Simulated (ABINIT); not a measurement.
# GaAs (F-43m): G0W0 in ABINIT against the wavefunction cutoff in GW, part 2 of 2

How does the gap of GaAs (F-43m) converge in the wavefunction cutoff in GW?

ABINIT 10.8.3; PBE and many-body steps on it, plane waves. Known limits of the many-body steps: not at the basis limit; exchange with frozen shells missing; screening runs away on this mesh; no spin-orbit coupling; coarse k mesh.

So far. Step 2 (Screening, 4×4×4 mesh, 87 bands, screening to 163.3 eV): Local fields lower ε∞ by 6 %. The value itself is an artefact of the mesh, where one narrow direct gap carries too much weight. Step 5 (19 Ha): The gap on the mesh goes from 0.51 eV to 1.12 eV, a correction of +0.60 eV.

## (6) Screening, 4×4×4 mesh, 87 bands, screening to 163.3 eV

This step: RPA screening on PBE, plane waves, norm-conserving pseudopotentials.

run.abi reads:

```
acell 3*1.0 Angstrom
rprim 
  0.000000000000 2.826850000000 2.826850000000
  2.826850000000 0.000000000000 2.826850000000
  2.826850000000 2.826850000000 -0.000000000000
ntypat 2
znucl 31 33
natom 2
typat 1 2
xred 
  0.000000000000 0.000000000000 0.000000000000
  0.250000000000 0.250000000000 0.250000000000
pp_dirpath "pseudos"
pseudos "Ga.upf, As.upf"
ecut 38
ngkpt 4 4 4
nshiftk 1
shiftk 0 0 0
kptopt 1
chksymbreak 0
istwfk *1
occopt 1
irdwfk 1
optdriver 3
nband 87
ecuteps 6
inclvkb 2
awtr 1
symchi 1
ecutwfn 28.5
indata_prefix "in"
outdata_prefix "out"
tmpdata_prefix "tmp"
```

Command:

```
$ OMP_NUM_THREADS=1 mpirun -n 8 abinit run.abi > log
```

The program printed:

```text
.Version 10.8.3 of ABINIT. v10.8.2 released Aug 2026.

 Symmetries : space group F-4 3 m (#216); Bravais cF (face-center cubic)
[... echo of the input left out ...]
== DATASET  1 ==================================================================
-   mpi_nproc: 8, omp_nthreads: 1 (-1 if OMP is not activated)

--- !DatasetInfo
iteration_state: {dtset: 1, }
dimensions: {natom: 2, nkpt: 8, mband: 87, nsppol: 1, nspinor: 1, nspden: 1, mpw: 2252, }
cutoff_energies: {ecut:  28.5, pawecutdg:  -1.0, }
[...]
--------------------------------------------------------------------------------
[... chi0 elements left out ...]
 For q-point:  0.000010 0.000020 0.000030
  dielectric constant = 138.9232
  dielectric constant without local fields = 147.8738

  Average fulfillment of the sum rule on Im[epsilon] for q-point    1 :     49.33  [%]
[... wings left out ...]
  q-point number  2        q = ( 0.250000, 0.000000, 0.000000) [r.l.u.]
--------------------------------------------------------------------------------
[... chi0 elements left out ...]
  Average fulfillment of the sum rule on Im[epsilon] for q-point    2 :     61.93  [%]

 [... 6 further q-points ...]
```

Wall time 16 s (8 MPI ranks of Intel Xeon Platinum 8259CL at 2.50GHz (Skylake/Cascade Lake), shared host); peak memory 1.1 GiB; 2.2 min of CPU time.

Numbers from this step:

| Quantity | Value |
| --- | --- |
| ε∞ with local fields, on this mesh, along the program's q direction | 138.9 |
| the same without local fields | 147.9 |
| plasma frequency | 29.23 eV |
| plane waves in the screening matrix | 181 |

## (7) 28.5 Ha

This step: G0W0 on PBE, plane waves, norm-conserving pseudopotentials.

run.abi, as its differences from that of step 6:

```diff
@@ -23,8 +23,15 @@
 irdwfk 1
-optdriver 3
+optdriver 4
 nband 87
+gwcalctyp 0
+ecutsigx 28.5
+symsigma 1
+nkptgw 1
+kptgw 
+  0.0000000000 0.0000000000 0.0000000000
+bdgw 
+  12 18
 ecuteps 6
-inclvkb 2
-awtr 1
-symchi 1
+irdscr 1
+ppmodel 1
 ecutwfn 28.5
```

The program printed:

```text
.Version 10.8.3 of ABINIT. v10.8.2 released Aug 2026.

 Symmetries : space group F-4 3 m (#216); Bravais cF (face-center cubic)
[... echo of the input left out ...]
== DATASET  1 ==================================================================
-   mpi_nproc: 8, omp_nthreads: 1 (-1 if OMP is not activated)

--- !DatasetInfo
iteration_state: {dtset: 1, }
dimensions: {natom: 2, nkpt: 8, mband: 87, nsppol: 1, nspinor: 1, nspden: 1, mpw: 2252, }
cutoff_energies: {ecut:  28.5, pawecutdg:  -1.0, }
[...]
16   7.763 -10.839  -6.841  -4.070   0.799  -0.252 -10.897  -0.058   7.705
       17   7.763 -10.839  -6.841  -4.070   0.799  -0.252 -10.897  -0.058   7.705
       18   7.763 -10.839  -6.841  -4.070   0.799  -0.252 -10.897  -0.058   7.705

== END DATASET(S) ==============================================================
================================================================================

 -outvars: echo values of variables after computation  --------
           etotal      0.0000000000E+00
            nband          87
             nkpt           8
          spgroup         216
 [... the other variables as echoed above ...]

 Calculation completed.
```

Wall time 4.8 s (8 MPI ranks); peak memory 1 GiB.

Numbers from this step:

```yaml
g0w0_gap_on_the_points_computed: 1.122 eV
starting_gap_on_the_mesh: 0.5137 eV
k_of_the_valence_top: 0, 0, 0
k_of_the_conduction_bottom: 0, 0, 0
least_direct_g0w0_gap_on_the_computed_points: 1.122 eV
```

Against the run before, the gap moves by +0.007 eV.

## (8) Screening, 4×4×4 mesh, 87 bands, screening to 163.3 eV

This step: RPA screening on PBE, plane waves, norm-conserving pseudopotentials.

run.abi, as its differences from that of step 7:

```diff
@@ -23,16 +23,8 @@
 irdwfk 1
-optdriver 4
+optdriver 3
 nband 87
-gwcalctyp 0
-ecutsigx 28.5
-symsigma 1
-nkptgw 1
-kptgw 
-  0.0000000000 0.0000000000 0.0000000000
-bdgw 
-  12 18
 ecuteps 6
-irdscr 1
-ppmodel 1
-ecutwfn 28.5
+inclvkb 2
+awtr 1
+symchi 1
 indata_prefix "in"
```

The program printed:

```text
.Version 10.8.3 of ABINIT. v10.8.2 released Aug 2026.

 Symmetries : space group F-4 3 m (#216); Bravais cF (face-center cubic)
[... echo of the input left out ...]
== DATASET  1 ==================================================================
-   mpi_nproc: 8, omp_nthreads: 1 (-1 if OMP is not activated)

--- !DatasetInfo
iteration_state: {dtset: 1, }
dimensions: {natom: 2, nkpt: 8, mband: 87, nsppol: 1, nspinor: 1, nspden: 1, mpw: 3479, }
cutoff_energies: {ecut:  38.0, pawecutdg:  -1.0, }
[...]
--------------------------------------------------------------------------------
[... chi0 elements left out ...]
 For q-point:  0.000010 0.000020 0.000030
  dielectric constant = 138.8800
  dielectric constant without local fields = 147.8299

  Average fulfillment of the sum rule on Im[epsilon] for q-point    1 :     49.39  [%]
[... wings left out ...]
  q-point number  2        q = ( 0.250000, 0.000000, 0.000000) [r.l.u.]
--------------------------------------------------------------------------------
[... chi0 elements left out ...]
  Average fulfillment of the sum rule on Im[epsilon] for q-point    2 :     61.96  [%]

 [... 6 further q-points ...]
```

Run time: 23 s. Hardware: 8 MPI ranks; peak memory 1.4 GiB; 3 min of CPU time.

This step gave:

```
ε∞ with local fields, on this mesh, along the program's q direction : 138.9
the same without local fields                                       : 147.8
plasma frequency                                                    : 29.23 eV
plane waves in the screening matrix                                 : 181
```

## (9) 38 Ha

This step: G0W0 on PBE, plane waves, norm-conserving pseudopotentials.

run.abi, as its differences from that of step 8:

```diff
@@ -23,8 +23,15 @@
 irdwfk 1
-optdriver 3
+optdriver 4
 nband 87
+gwcalctyp 0
+ecutsigx 38
+symsigma 1
+nkptgw 1
+kptgw 
+  0.0000000000 0.0000000000 0.0000000000
+bdgw 
+  12 18
 ecuteps 6
-inclvkb 2
-awtr 1
-symchi 1
+irdscr 1
+ppmodel 1
 indata_prefix "in"
```

The program printed:

```text
.Version 10.8.3 of ABINIT. v10.8.2 released Aug 2026.

 Symmetries : space group F-4 3 m (#216); Bravais cF (face-center cubic)
[... echo of the input left out ...]
== DATASET  1 ==================================================================
-   mpi_nproc: 8, omp_nthreads: 1 (-1 if OMP is not activated)

--- !DatasetInfo
iteration_state: {dtset: 1, }
dimensions: {natom: 2, nkpt: 8, mband: 87, nsppol: 1, nspinor: 1, nspden: 1, mpw: 3479, }
cutoff_energies: {ecut:  38.0, pawecutdg:  -1.0, }
[...]
16   7.763 -10.841  -6.854  -4.071   0.798  -0.252 -10.908  -0.067   7.696
       17   7.763 -10.841  -6.854  -4.071   0.798  -0.252 -10.908  -0.067   7.696
       18   7.763 -10.841  -6.854  -4.071   0.798  -0.252 -10.908  -0.067   7.696

== END DATASET(S) ==============================================================
================================================================================

 -outvars: echo values of variables after computation  --------
           etotal      0.0000000000E+00
            nband          87
             nkpt           8
          spgroup         216
 [... the other variables as echoed above ...]

 Calculation completed.
```

Elapsed: 6.4 s, on 8 MPI ranks; peak memory 1.2 GiB; 48 s of CPU time.

Numbers from this step:

```yaml
g0w0_gap_on_the_points_computed: 1.134 eV
starting_gap_on_the_mesh: 0.5137 eV
k_of_the_valence_top: 0, 0, 0
k_of_the_conduction_bottom: 0, 0, 0
least_direct_g0w0_gap_on_the_computed_points: 1.134 eV
```

Against the run before, the gap moves by +0.012 eV.

## (10) The runs together

Times are wall times on 8 MPI ranks of Intel Xeon Platinum 8259CL at 2.50GHz (Skylake/Cascade Lake), shared host, good to a factor of about two. A run's time includes the screening step that it read.

```csv
run,mesh,bands,screening cutoff (eV),DFT gap (eV),gap on the mesh (eV),direct (eV),ε∞ used,time
11.4 Ha,4×4×4,87,163.3,0.514,1.282,1.282,138.91,13 s
19 Ha,4×4×4,87,163.3,0.514,1.115,1.115,139.22,20 s
28.5 Ha,4×4×4,87,163.3,0.514,1.122,1.122,138.92,21 s
38 Ha,4×4×4,87,163.3,0.514,1.134,1.134,138.88,29 s
```

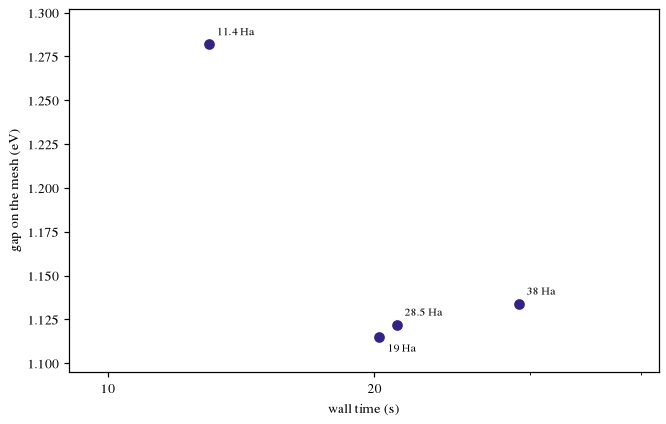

Result against wall time.

## (11) Outcome

```yaml
11p4_ha: 1.282 eV
19_ha: 1.115 eV
28p5_ha: 1.122 eV
38_ha: 1.134 eV
known_limits: not at the basis limit; exchange with frozen shells missing; screening runs away on this mesh; no spin-orbit coupling; coarse k mesh
```

The setting moved: wavefunction cutoff in GW. From 11.4 Ha to 38 Ha the gap moves by −0.15 eV, for 2.2 times the time. The last step still moves it by +0.012 eV. Bands and screening cutoff are coupled, so a series along one setting does not show full convergence. The exchange cutoff follows the wavefunction cutoff here. Bands and cutoff are finite, so the gap is not at the basis limit. The miss can reach some tenths of an eV and take either sign; the mesh is an error of its own. In the G0W0 runs levels were corrected at 1 k point alone, so a gap called «on the mesh» is the least over those, and an edge elsewhere would be missed. The 4×4×4 mesh is coarse for this cell, which bears on the long-range parts of exchange and screening. The norm-conserving file of at least one element keeps a d shell over frozen s and p shells of the same row. Exchange with those shells is missing from the self-energy, an error of 0.3 to 0.9 eV in cases checked, whose sign depends on which edge lies on those atoms. For the PBE start: On this mesh the RPA ε∞ passes 90, more than nearly any semiconductor shows; a coarse mesh does this where one point with a narrow direct gap carries much weight. The screening is then too strong, and the G0W0 gap should not be taken as the material's. The many-body steps are scalar-relativistic: spin-orbit coupling is not in them.

[Paths, hosts, dates, memory and timing lines, banners, echoed tables and standing remarks are left out of the program output.]

[Logs are printed without paths, hosts, clocks, repeated set-up lines and the standing remarks that a program may print on its own settings, such as how far it seeks lower states.]

[Runs of the session that timed out or met a known fault of the program may be left out.]

[Hosts, paths, dates, database ids (printed as entryN), source tags and the programs' standing remarks are cut or masked in the printed files.]

[G0W0 gaps are taken among the corrected bands and points alone; a level outside them can change the order at an edge.]

[Where the unnamed code stands beside ABINIT at settings called matched, ABINIT's density can come from a denser mesh and the files from another edition; pairs whose starting gaps differed by over 0.03 eV were left out, so agreement reads better than it is.]
